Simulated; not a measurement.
# Si_C in SiC (F-43m), charge −2

One charge state (−2) of a antisite in SiC (F-43m), run in a cell of 54 host atoms with 1 C taken out and 1 Si put in.

Main program and level: unnamed code; plane-wave PAW DFT, r2SCAN; relaxation and single points of a defect supercell at fixed charge in a uniform background.

## (1) The starting structure

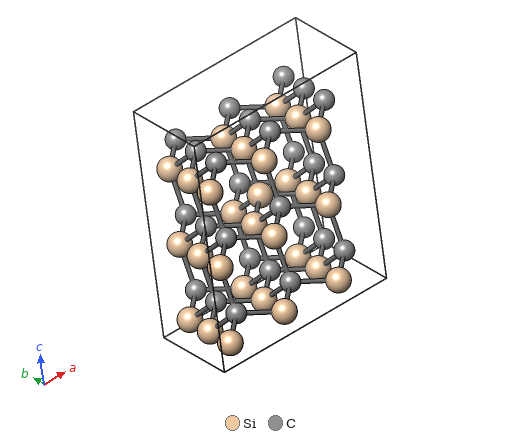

Start, viewed slightly off an axis; silicon light orange, carbon grey.

The cell holds 54 atoms: 28 Si and 26 C. Cell: a = 9.242 Å, b = 9.242 Å, c = 9.242 Å, α = 60.0°, β = 60.0°, γ = 60.0°. It derives from SiC (space group F-43m). Nearest the centre at fractional (0.417, 0.417, 0.417): Si28 at 0.00 Å, Si29 at 1.89 Å, Si45 at 1.89 Å, Si33 at 1.89 Å, Si27 at 1.89 Å, C46 at 3.08 Å, C34 at 3.08 Å, C30 at 3.08 Å. The cell carries charge −2.

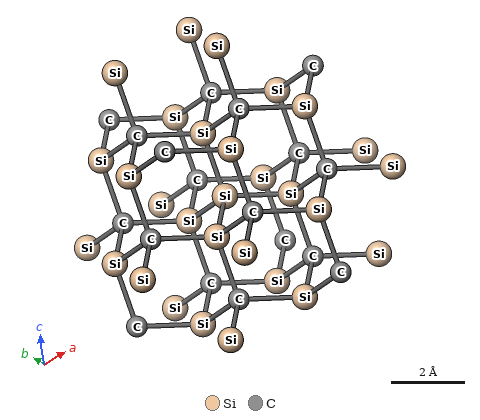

The atoms within 5 Å of the centre.

Screening for the image-charge correction: ε∞ = 7.01, ε0 = 10.34, computed on the host (DFPT, PBEsol, on the LDA cell), and a cell off the functional's own equilibrium shifts the ionic part.

The cell's shortest repeat is 9.2 Å.

## (2) Geometry, r2SCAN

Each atom starts 0.05 Å or so off its site in a random direction: a symmetric start keeps its symmetry, and would miss off-centre moves and Jahn–Teller distortions. Forces are taken on a 2×2×2 shifted mesh. The cell holds 2 electrons more than the neutral one, with a uniform background that keeps it neutral on the whole.

The input, qm2.relax/input.yaml:

```yaml
crystal:
  lattice:
    - [0.0, 6.53484224, 6.53484224]
    - [6.53484224, 0.0, 6.53484224]
    - [6.53484224, 6.53484224, 0.0]
  atoms:
    - { symbol: Si, position: [0.0, 0.0, 0.0] }
    - { symbol: C, position: [0.08333333, 0.08333333, 0.08333333] }
    - { symbol: Si, position: [0.0, 0.0, 0.33333333] }
    - { symbol: C, position: [0.08333333, 0.08333333, 0.41666667] }
    - { symbol: Si, position: [0.0, 0.0, 0.66666667] }
    - { symbol: C, position: [0.08333333, 0.08333333, 0.75] }
    - { symbol: Si, position: [0.0, 0.33333333, 0.0] }
    - { symbol: C, position: [0.08333333, 0.41666667, 0.08333333] }
    - { symbol: Si, position: [0.0, 0.33333333, 0.33333333] }
    - { symbol: C, position: [0.08333333, 0.41666667, 0.41666667] }
    - { symbol: Si, position: [0.0, 0.33333333, 0.66666667] }
    - { symbol: C, position: [0.08333333, 0.41666667, 0.75] }
    - { symbol: Si, position: [0.0, 0.66666667, 0.0] }
    - { symbol: C, position: [0.08333333, 0.75, 0.08333333] }
    - { symbol: Si, position: [0.0, 0.66666667, 0.33333333] }
    - { symbol: C, position: [0.08333333, 0.75, 0.41666667] }
    - { symbol: Si, position: [0.0, 0.66666667, 0.66666667] }
    - { symbol: C, position: [0.08333333, 0.75, 0.75] }
    - { symbol: Si, position: [0.33333333, 0.0, 0.0] }
    - { symbol: C, position: [0.41666667, 0.08333333, 0.08333333] }
    - { symbol: Si, position: [0.33333333, 0.0, 0.33333333] }
    - { symbol: C, position: [0.41666667, 0.08333333, 0.41666667] }
    - { symbol: Si, position: [0.33333333, 0.0, 0.66666667] }
    - { symbol: C, position: [0.41666667, 0.08333333, 0.75] }
    - { symbol: Si, position: [0.33333333, 0.33333333, 0.0] }
    - { symbol: C, position: [0.41666667, 0.41666667, 0.08333333] }
    - { symbol: Si, position: [0.33333333, 0.33333333, 0.33333333] }
    - { symbol: Si, position: [0.41666667, 0.41666667, 0.41666667] }
    - { symbol: Si, position: [0.33333333, 0.33333333, 0.66666667] }
    - { symbol: C, position: [0.41666667, 0.41666667, 0.75] }
    - { symbol: Si, position: [0.33333333, 0.66666667, 0.0] }
    - { symbol: C, position: [0.41666667, 0.75, 0.08333333] }
    - { symbol: Si, position: [0.33333333, 0.66666667, 0.33333333] }
    - { symbol: C, position: [0.41666667, 0.75, 0.41666667] }
    - { symbol: Si, position: [0.33333333, 0.66666667, 0.66666667] }
    - { symbol: C, position: [0.41666667, 0.75, 0.75] }
    - { symbol: Si, position: [0.66666667, 0.0, 0.0] }
    - { symbol: C, position: [0.75, 0.08333333, 0.08333333] }
    - { symbol: Si, position: [0.66666667, 0.0, 0.33333333] }
    - { symbol: C, position: [0.75, 0.08333333, 0.41666667] }
    - { symbol: Si, position: [0.66666667, 0.0, 0.66666667] }
    - { symbol: C, position: [0.75, 0.08333333, 0.75] }
    - { symbol: Si, position: [0.66666667, 0.33333333, 0.0] }
    - { symbol: C, position: [0.75, 0.41666667, 0.08333333] }
    - { symbol: Si, position: [0.66666667, 0.33333333, 0.33333333] }
    - { symbol: C, position: [0.75, 0.41666667, 0.41666667] }
    - { symbol: Si, position: [0.66666667, 0.33333333, 0.66666667] }
    - { symbol: C, position: [0.75, 0.41666667, 0.75] }
    - { symbol: Si, position: [0.66666667, 0.66666667, 0.0] }
    - { symbol: C, position: [0.75, 0.75, 0.08333333] }
    - { symbol: Si, position: [0.66666667, 0.66666667, 0.33333333] }
    - { symbol: C, position: [0.75, 0.75, 0.41666667] }
    - { symbol: Si, position: [0.66666667, 0.66666667, 0.66666667] }
    - { symbol: C, position: [0.75, 0.75, 0.75] }
  host:
    repeats: [3, 3, 3]
    atoms:
      - { symbol: Si, position: [0.0, 0.0, 0.0] }
      - { symbol: C, position: [0.25, 0.25, 0.25] }
total_charge: -2
basis:
  ecutwfc: 500
  xc_grid: 2
hamiltonian:
  xc: r2scan
kpoints:
  mp_grid: { grid: [2, 2, 2], shift: [0.5, 0.5, 0.5] }
scf:
  occupations: { method: fixed }
  max_iter: 100
output:
  forces: true
  charged_corrections:
    epsilon: 7.01
    static_epsilon: 10.34
    defect_position: [0.416667, 0.416667, 0.416667]
relax:
  f_tol: 0.02
  max_steps: 80
  random_displacement: { amplitude: 0.05, seed: 5663 }
checkpoint:
  write: "../qm2.relax.run"
  compress: false
  write_wavefunctions: true
  write_every: 100000
```

Launch:

```bash
$ dft run input.yaml --threads 4 --pin off --max-ram 7536MiB --backend cpu --events-out ev --progress --plain --runs-dir out
```

Numbers of over 12 decimals in the logs are rounded to 6 here.

What it wrote:

```text
[... repeated set-up lines and file paths are left out, and long positions are rounded to six places ...]
Engine: dft, aarch64-unknown-linux-gnu
Pseudopotentials: kind: paw
Pseudopotential: Si, paw, valence charge 4, recommended cutoff 500 eV (meta_gga), Si.paw
Pseudopotential: C, paw, valence charge 4, recommended cutoff 500 eV (meta_gga), C.paw
Functional definition: r2SCAN
  parameter k0 = 0.174
  parameter k1 = 0.065
  parameter a1 = 4.9479
  exchange = r2scan_x(k0 = k0, k1 = k1, a1 = a1)
  correlation = r2scan_c
Crystal: 54 atoms, lattice volume = 558.130 Å³
Basis set: ecut = 500 eV, 14163 PW (Γ), exchange–correlation on 144×144×144 points (8 copies of the dense FFT grid, shifted against one another)
Bands: 163, of which v1, the nominal top of the filled ones, is band 109 counted from 1 (108 counted from 0)
Symmetry: 1 space group operations
k-points: 4 of 8 (time reversal used)
Non-local potential: Si, projectors of the file, l = 0: 2, l = 1: 2, l = 2: 2
Non-local potential: C, projectors of the file, l = 0: 2, l = 1: 2, l = 2: 1
PAW form: soft (Blöchl's): semilocal exchange-correlation on the pseudo side does not see the compensation charge
PAW frozen core: Si, regenerated for the run's functional (the file was generated under x = pbe(κ = 0.804, μ = 0.219515), c = pbe(β = 0.066725))
PAW frozen core: C, regenerated for the run's functional (the file was generated under x = pbe(κ = 0.804, μ = 0.219515), c = pbe(β = 0.066725))
PAW one-centre angular grid: Si, 302 points (default); XC on 160 Gauss nodes
PAW one-centre angular grid: C, 302 points (default); XC on 239 of its mesh's 2573 points in the sphere
Initial density: superposition of atomic densities (neutral atoms scaled as one to the charged cell's electrons: chi_scale 0, normalization atom), corrected by the library's trained network
Initial wavefunctions: pseudopotential atomic-orbital guess
Functional: x = r2scan, c = r2scan; τ floored in thin density (d = 2e-4 eV/Å³)
SCF iter   1: F=—  HF=-24418.328865 eV  |F-HF|=—  |Δ(HF+E_count)|=         —  Δρ=8.28e-3  dr2=3.65e-1  dr2_τ=4.95e0  ethr=1.77e-3  ⟨swp⟩=5.0  Hψ=2332  notcnv=0  defer=208
preconditioner: auto → Resta (q_TF=auto, 2.333 Å⁻¹)  ε∞=4.3  [insulator: Δε(μ)=0.101 eV  Ē_g=12.701 eV  n_scr=112 (ndim 8)  ℏωp=23.2 eV  f_vac=0.000  ε∞_Penn≈4.3]
SCF iter   2: F=—  HF=-24419.461916 eV  |F-HF|=—  |Δ(HF+E_count)|=    1.13e0  Δρ=4.39e-3  dr2=7.92e-2  dr2_τ=5.61e-3  ethr=1.67e-4  ⟨swp⟩=2.0  Hψ=1128  notcnv=0  defer=208
SCF iter   3: F=—  HF=-24419.452431 eV  |F-HF|=—  |Δ(HF+E_count)|=   9.48e-3  Δρ=1.45e-3  dr2=8.95e-3  dr2_τ=5.84e-4  ethr=3.63e-5  ⟨swp⟩=3.0  Hψ=903  notcnv=0  defer=208
SCF iter   4: F=—  HF=-24419.450671 eV  |F-HF|=—  |Δ(HF+E_count)|=   1.76e-3  Δρ=1.93e-4  dr2=1.64e-4  dr2_τ=1.30e-5  ethr=4.11e-6  ⟨swp⟩=3.0  Hψ=903  notcnv=0  defer=208
SCF iter   5: F=—  HF=-24419.450735 eV  |F-HF|=—  |Δ(HF+E_count)|=   6.44e-5  Δρ=6.56e-5  dr2=2.80e-5  dr2_τ=2.32e-6  ethr=7.54e-8  ⟨swp⟩=3.0  Hψ=895  notcnv=0  defer=208
SCF iter   6: F=-24419.450739 eV  HF=-24419.450739 eV  |F-HF|=1.22e-7  |Δ(HF+E_count)|=   3.82e-6  Δρ=1.24e-5  dr2=1.03e-6  dr2_τ=9.73e-8  ethr=4.59e-9  ⟨swp⟩=4.0  Hψ=1868  notcnv=0
SCF 1 converged in 6 iterations: F = -24419.450739 eV  dr2 = 1.03e-6
  greatest PAW one-centre occupation: 0.794 electrons in one spin orbital (limit 2), on the Si atom at site 27 (counted from 0), in its partial waves of l = 0
relax step   1: F+E_penalty+E_count = -24419.45073913 eV  Δ(F+E_penalty+E_count) = +0.000e0 eV  max|allowed force component| = 7.059e0 eV/Å  Δτ_max = 0.0000 Å  (6 SCF iters, dr2 threshold 1.00e-5 eV, accepted)
[... the SCF cycles and remarks between the steps are left out from here to the last step ...]
relax step   2: F+E_penalty+E_count = -24424.41677509 eV  Δ(F+E_penalty+E_count) = -4.966e0 eV  max|allowed force component| = 1.445e0 eV/Å  Δτ_max = 0.1965 Å  (6 SCF iters, dr2 threshold 1.00e-4 eV, accepted)
relax step   3: F+E_penalty+E_count = -24425.08176971 eV  Δ(F+E_penalty+E_count) = -6.650e-1 eV  max|allowed force component| = 2.248e-1 eV/Å  Δτ_max = 0.0859 Å  (5 SCF iters, dr2 threshold 1.00e-4 eV, accepted)
relax step   4: F+E_penalty+E_count = -24425.07685919 eV  Δ(F+E_penalty+E_count) = +4.911e-3 eV  max|allowed force component| = 2.737e-1 eV/Å  Δτ_max = 0.0306 Å  (5 SCF iters, dr2 threshold 3.16e-6 eV, rejected (line search))
relax step   5: F+E_penalty+E_count = -24425.09507338 eV  Δ(F+E_penalty+E_count) = -1.330e-2 eV  max|allowed force component| = 4.480e-2 eV/Å  Δτ_max = 0.0149 Å  (6 SCF iters, accepted)
relax step   6: F+E_penalty+E_count = -24425.09416597 eV  Δ(F+E_penalty+E_count) = +9.074e-4 eV  max|allowed force component| = 7.490e-2 eV/Å  Δτ_max = 0.0155 Å  (5 SCF iters, rejected (line search))
SCF iter   1: F=—  HF=-24425.096337 eV  |F-HF|=—  |Δ(HF+E_count)|=         —  Δρ=3.82e-4  dr2=6.31e-4  dr2_τ=4.99e-4  ethr=3.15e-6  ⟨swp⟩=5.0  Hψ=1317  notcnv=0  defer=208
SCF iter   2: F=—  HF=-24425.096375 eV  |F-HF|=—  |Δ(HF+E_count)|=   3.79e-5  Δρ=2.10e-4  dr2=1.75e-4  dr2_τ=2.04e-6  ethr=2.89e-7  ⟨swp⟩=2.2  Hψ=1036  notcnv=0  defer=208
SCF iter   3: F=—  HF=-24425.096378 eV  |F-HF|=—  |Δ(HF+E_count)|=   2.87e-6  Δρ=3.24e-5  dr2=6.51e-6  dr2_τ=4.78e-7  ethr=8.04e-8  ⟨swp⟩=2.0  Hψ=771  notcnv=0  defer=193
SCF iter   4: F=—  HF=-24425.096141 eV  |F-HF|=—  |Δ(HF+E_count)|=   2.37e-4  Δρ=9.62e-6  dr2=4.94e-7  dr2_τ=1.22e-8  ethr=2.99e-9  ⟨swp⟩=2.2  Hψ=778  notcnv=0  defer=193
SCF iter   5: F=-24425.096141 eV  HF=-24425.096141 eV  |F-HF|=1.02e-10  |Δ(HF+E_count)|=   3.08e-7  Δρ=2.25e-6  dr2=3.79e-8  dr2_τ=2.22e-9  ethr=4.59e-11  ⟨swp⟩=4.0  Hψ=1970  notcnv=0
SCF 7 converged in 5 iterations: F = -24425.096141 eV  dr2 = 3.79e-8
relax step   7: F+E_penalty+E_count = -24425.09614086 eV  Δ(F+E_penalty+E_count) = -1.067e-3 eV  max|allowed force component| = 5.696e-3 eV/Å  Δτ_max = 0.0076 Å  (5 SCF iters, accepted)
NSCF: frozen V_eff on 4 k-points
the band table was solved once a step of the walk had ended and its energy, with any forces and stress, was formed, with the checks that follow a solve (3661 applications of the Hamiltonian). They found nothing against the state; [...]
iter 1 solved again at ethr=1.74e-11 eV; its pass at ethr=3.10e-3 eV (dr2=3.79e-8 eV) is discarded
SCF iter   1: F=—  HF=-24425.096141 eV  |F-HF|=—  |Δ(HF+E_count)|=         —  Δρ=2.25e-6  dr2=3.79e-8  dr2_τ=2.22e-9  ethr=1.74e-11  ⟨swp⟩=1.0  Hψ=1820  notcnv=0
SCF iter   2: F=-24425.096141 eV  HF=-24425.096141 eV  |F-HF|=6.26e-9  |Δ(HF+E_count)|=   5.99e-9  Δρ=1.29e-6  dr2=9.93e-9  dr2_τ=2.07e-10  ethr=1.74e-11  ⟨swp⟩=3.0  Hψ=1498  notcnv=0
SCF 8 converged in 2 iterations: F = -24425.096141 eV  dr2 = 9.93e-9
NSCF: frozen V_eff on 4 k-points
the band table was solved once a step of the walk had ended and its energy, with any forces and stress, was formed, with the checks that follow a solve (2388 applications of the Hamiltonian). They found nothing against the state; [...]
SCF converged after 2 iterations
Free energy (F): -24425.096141 eV
Harris-Foulkes:  -24425.096141 eV  (|F-HF|=6.26e-9)
Internal energy: -24425.096141 eV  (E = F + TS)
E sigma→0 (E₀):  -24425.096141 eV
Fermi energy:    12.084513 eV
--- Per-component energies (eV) ---
  E_band       = 737.783055
  E_kinetic    = 3684.811638
  E_local      = -2740.992387  (includes V_loc(G=0)·N_el)
  E_nonlocal   = 1378.001506
  E_hartree    = 871.288817
  E_xc         = -2771.579245
  E_vxc        = -3231.870052  (∫ρ·V_xc dr)
  E_paw        = -17170.628647  (= ΣΔE_a)
  E_vpaw       = -246.411330  (= ΣTr[D̂ρ^β])
  E_aug_tail   = 0.000224  (compensation charges beyond the density's cutoff)
  E_vtau       = 151.665886  (kinetic-family band-sum trace: ∫τ·v_τ [+ j·A + Jᵃ·Aᵃ] dr)
  E_ewald      = -7673.213807
  E_core_change = -2.784241  (= ΣΔE_core)
  E_smearing   = -0.000000  (= −TS)
  E_closure    = 0.000000  (closes the sum)
  E_deformation_potential = -36.644576  (in the stress; not in F)
  Σ components = -24425.096141   (vs F -24425.096141, Δ=0.00e0)
--- Forces (eV/Å), atoms counted from 1 ---
  atom   1  Si    -0.00151458    -0.00162510    -0.00246387
  atom   2  C      0.00048423     0.00029556     0.00022002
  [... 23 atoms left out ...]
  atom  26  C      0.00096717    -0.00118719    -0.00197670
  atom  27  Si     0.00119012     0.00488521     0.00487433
  atom  28  Si    -0.00563674    -0.00565736    -0.00439264
  atom  29  Si    -0.00403772    -0.00453749     0.00102398
  atom  30  C     -0.00036550     0.00012438    -0.00084309
  [... 1 atom left out ...]
  atom  32  C      0.00116959    -0.00143356     0.00012478
  atom  33  Si    -0.00025627     0.00066263    -0.00066709
  atom  34  C     -0.00019114    -0.00062796     0.00089750
  [... 10 atoms left out ...]
  atom  45  Si     0.00001135     0.00396803    -0.00145093
  atom  46  C     -0.00024693    -0.00030236    -0.00009036
  [... 8 atoms left out ...]
  max |Σ_I F_I| component: 3.19e-3 eV/Å
--- Charged-cell corrections in eV (Makov–Payne, q = -2.000 e, ε = 10.340) ---
  F (periodic)     = -24425.096141  (uncorrected; the corrections below are reported, never added to it)
  E_corr1          = +0.977063  (monopole, q²α_M/2εL)
  F Makov-Payne    = -24424.119078  (F + E_corr1; no measured alignment; for a localised charge, not one spread in a band: unchecked)
  no potential alignment in this run, which stands beside a crystal: run the host's input off dft write-host-input, and read the two finished runs by dft place-levels (neither reads a slab, a wire or a sheet, whose cell leaves a vacuum)
--- Band table (eV) ---
  k-point 0: bands = ["-6.6567", "-5.5720", "-4.9247", "-4.9246", [... 155 left out ...] "18.2662", "18.3437", "18.3920", "18.3921"]
  k-point 1: bands = ["-6.2949", "-5.9232", "-5.5507", "-5.2524", [... 155 left out ...] "18.1463", "18.2158", "18.2763", "18.3260"]
  [... further k-points left out ...]
--- Relaxed structure (7 steps of the walk, 5 accepted, 0 SCFs on fresh bases) ---
  F+E_penalty+E_count = -24425.09614086 eV   max|allowed force component| = 5.696e-3 eV/Å
  atoms:
    - { symbol: Si, position: [-0.000791, -3.441492272111775e-5, 0.000446] }
    - { symbol: C, position: [0.082691, 0.083452, 0.083935] }
    [... 23 atoms left out ...]
    - { symbol: C, position: [0.416946, 0.417694, 0.077423] }
    - { symbol: Si, position: [0.321176, 0.321963, 0.322460] }
    - { symbol: Si, position: [0.415515, 0.416295, 0.416852] }
    - { symbol: Si, position: [0.322099, 0.322839, 0.699376] }
    - { symbol: C, position: [0.416416, 0.417174, 0.756016] }
    [... 1 atom left out ...]
    - { symbol: C, position: [0.416571, 0.755216, 0.078232] }
    - { symbol: Si, position: [0.322112, 0.698812, 0.323338] }
    - { symbol: C, position: [0.416404, 0.755523, 0.417649] }
    [... 10 atoms left out ...]
    - { symbol: Si, position: [0.698028, 0.322890, 0.323324] }
    - { symbol: C, position: [0.754771, 0.417155, 0.417639] }
    [... 8 atoms left out ...]
```

Run time: 2.7 min. Hardware: 4 threads of Arm Neoverse V1, shared host; peak memory 2.8 GiB.

The steps of the relaxation:

| step | energy less that of the first step (eV) | largest force component (eV/Å) |
| --- | --- | --- |
| 1 | 0.0000 | 7.0588 |
| 2 | -4.9660 | 1.4447 |
| 3 | -5.6310 | 0.2248 |
| 4 | -5.6261 | 0.2737 |
| 5 | -5.6443 | 0.0448 |
| 6 | -5.6434 | 0.0749 |
| 7 | -5.6454 | 0.0057 |

Relaxation steps 4, 6 were tried and not accepted.

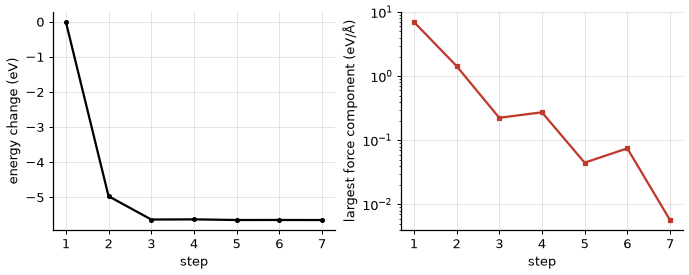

Energy and largest force along the relaxation.

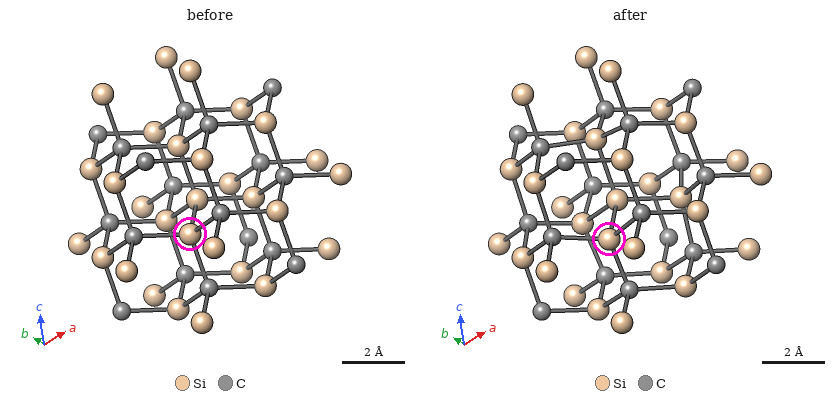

Before and after: the atoms that start within 5 Å of the centre. Si27, which moves most, is ringed if it is among them.

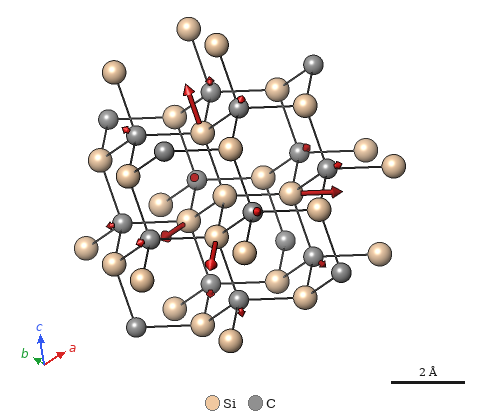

Displacements in the relaxation from the typed sites near the centre, exaggerated, the mean shift taken out; the longest in the cell stands for 0.26 Å.

The atoms that moved most (Å, from the sites as typed, ahead of the random displacement, the mean shift of all atoms taken out):

| atom | dx | dy | dz | length |
| --- | --- | --- | --- | --- |
| Si27 | -0.150 | -0.151 | -0.151 | 0.261 |
| Si29 | 0.140 | 0.140 | -0.139 | 0.242 |
| Si33 | 0.140 | -0.139 | 0.140 | 0.241 |
| Si45 | -0.139 | 0.139 | 0.140 | 0.241 |
| C10 | 0.012 | -0.037 | -0.037 | 0.054 |
| C22 | -0.037 | 0.012 | -0.037 | 0.054 |
| C26 | -0.037 | -0.037 | 0.012 | 0.053 |
| C30 | 0.038 | 0.038 | 0.005 | 0.053 |

The largest force component ends at 0.0057 eV/Å, within the tolerance of 0.02 eV/Å. The energy fell by 5.65 eV, counted from the randomly displaced start.

Neighbours of Si28 at the end:

| atom | distance (Å) |
| --- | --- |
| Si45 | 2.132 |
| Si33 | 2.132 |
| Si29 | 2.132 |
| Si27 | 2.136 |
| C10 | 3.124 |
| C22 | 3.124 |
| C26 | 3.124 |
| C12 | 3.130 |
| C24 | 3.130 |
| C16 | 3.130 |
| C40 | 3.131 |
| C32 | 3.131 |
| C44 | 3.131 |
| C30 | 3.143 |
| C34 | 3.143 |
| C46 | 3.143 |

(Part 1 of 2 ends here.)

[Logs are printed without paths, hosts, clocks, repeated set-up lines and the standing remarks that a program may print on its own settings, such as how far it seeks lower states.]

[Hosts, paths, dates, database ids (printed as entryN), source tags and the programs' standing remarks are cut or masked in the printed files.]

[A defect's name tells the site on which it was built; relaxed atoms can leave that site.]

[For some hosts the program warned that the k-mesh of the response run may be too coarse for force constants and the static dielectric constant; such warnings are not shown here.]
